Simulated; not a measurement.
# SiO₂: zone-centre modes as displacements

Quartz (SiO₂, space group P3₁21, No. 152). Drawn are three of the zone-centre modes. The arrows give direction and relative size of each atom's displacement. Modes computed with r²SCAN+rvv10 from the forces in 1 × 1 × 1 supercells with displaced atoms (a plane-wave cutoff of 500 eV and 6 × 6 × 4 k-points for the unit cell), at the computed lattice constants.

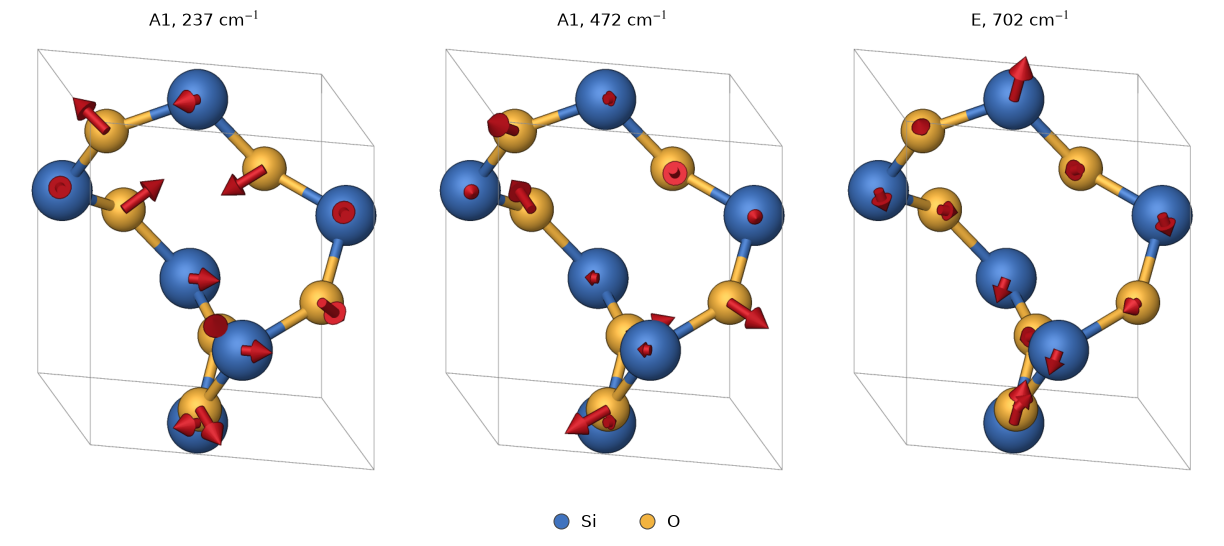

The A1 mode at 237 cm⁻¹: O has 74 % of the kinetic energy. The A1 mode at 472 cm⁻¹: O has 94 % of the kinetic energy. The E mode at 702 cm⁻¹ is twofold, so the motion can also point elsewhere; in it Si has 68 % of the kinetic energy.

Run time: 3.8 min on 4 threads of Intel Xeon Platinum 8488C (Sapphire Rapids), shared host (finite-displacement phonons, r2SCAN+rVV10, SiO2, 9 atoms, k-mesh 6×6×4, cutoff 500 eV, supercell 1×1×1).
